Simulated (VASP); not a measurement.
# Density of states of TaN by PBE and PBE with spin–orbit coupling

TaN (space group Fm3̄m, No. 225), a = 4.423 Å. The same cell was run in VASP with PBE and PBE with spin–orbit coupling. Each set counts from its own Fermi level. Curves are smoothed (Gaussian, σ = 0.1 eV). Projections count the spheres around the atoms, so they don't add up to the total.

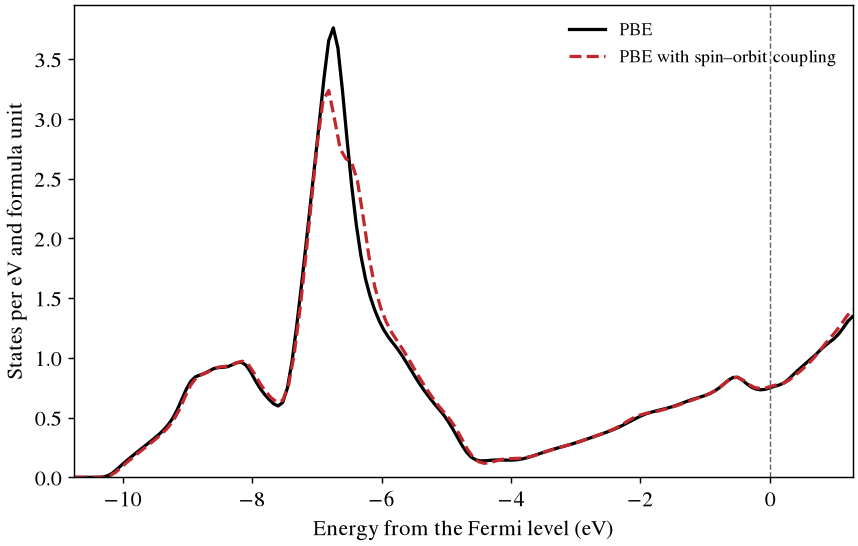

Means are taken over the group of filled bands that holds most of a shell.

| level | states at the Fermi level (per eV and formula unit) | mean energy of filled N p (eV) |
| --- | --- | --- |
| PBE | 0.74 | −6.26 |
| PBE with spin–orbit coupling | 0.75 | −6.23 |

The mean energies in the table differ by less than 0.1 eV. A mean energy doesn't show how spin–orbit coupling splits a shell; the curves do.

Unless a measurement is named, the values are calculated.

Run times and hardware (VASP, SCF and DOS, TaN, 2 atoms, k-mesh 13×13×13, cutoff 520 eV), all on 2 MPI ranks of Intel Xeon 6975P-C (Granite Rapids), shared host:

| level | wall time |
| --- | --- |
| PBE | 5.6 s |
| PBE, spin-orbit | 18 s |
